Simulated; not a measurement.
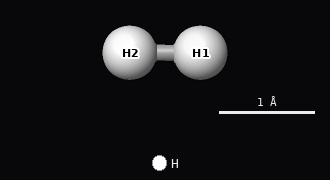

Figure 1. The structure as given in the input (ball-and-stick view, seen on its broad side; atoms are numbered from 1 in the order of the input). Bond lengths as drawn: H–H 0.75 Å.

**Single-point calculation of H2**

H2, computed with RKS BLYP-D4/def2-TZVPP.

The geometry comes from this level: PBE0-D4/def2-TZVP.

## The input
```yaml
crystal:
  periodic: [false, false, false]
  atoms:
    - {symbol: H, position_ang: [1.909887, -2.648226, -1.496656]}
    - {symbol: H, position_ang: [1.920979, -2.032798, -1.074925]}
basis:
  gaussian: {orbitals: def2-TZVPP}
hamiltonian: {xc: {name: BLYP}, dispersion: d4}
```

Hardware: 8 threads of Arm Neoverse V2, 23 GiB of memory available, shared host.

Launched with:
```bash
dft run in.yaml --threads 8 --pin off --events-out ev --progress --plain --max-ram 19148MiB
```

## Output
```
Functional definition: BLYP
  name "BLYP"
  cite "Becke, Phys. Rev. A 38, 3098 (1988) doi:10.1103/PhysRevA.38.3098"
  cite "Lee, Yang & Parr, Phys. Rev. B 37, 785 (1988) doi:10.1103/PhysRevB.37.785"
  parameter beta = 0.0042
  parameter a = 0.04918
  parameter b = 0.132
  parameter c = 0.2533
  parameter d = 0.349
  exchange = b88_x(beta = beta)
  correlation = lyp_c(a = a, b = b, c = c, d = d)
118 factors; their error is unknown
mean field evaluation 1: about -31.4243 eV, gradient 1.0e1 eV
mean field evaluation 2: about -31.7663 eV, gradient 4.0e0 eV
mean field evaluation 4: about -31.8277 eV, gradient 5.8e-2 eV
mean field evaluation 8: about -31.8260 eV, gradient 8.3e-5 eV
mean field -31.82604619 eV, -1.1695856249 hartree, gradient 8.3e-5 eV, S^2 0.000000; 0 other end points of the search recorded, 0 dependent functions left out
reference -31.82623861 eV, -1.1695926963 hartree; 1, 1 occupied and 27, 27 virtual orbitals, 118 factors
Total energy: -31.83113649 eV, -1.1697726900 hartree
```

## Key numbers

```json
{"quantity": "outcome", "value": "converged"}
{"quantity": "total energy", "value": "−31.8311 eV"}
{"quantity": "mean-field energy", "value": "−31.8262 eV"}
{"quantity": "dispersion energy", "value": "−0.0049 eV"}
{"quantity": "SCF solution under orbital rotations", "value": "stable"}
{"quantity": "peak memory", "value": "0.56 GiB"}
```

Cost: the BLYP-D4/def2-TZVPP run behind this (2 atoms in its input) took 0.1 s (wall time) on 8 threads of Arm Neoverse V2. The machine was shared, and the program was a development build.
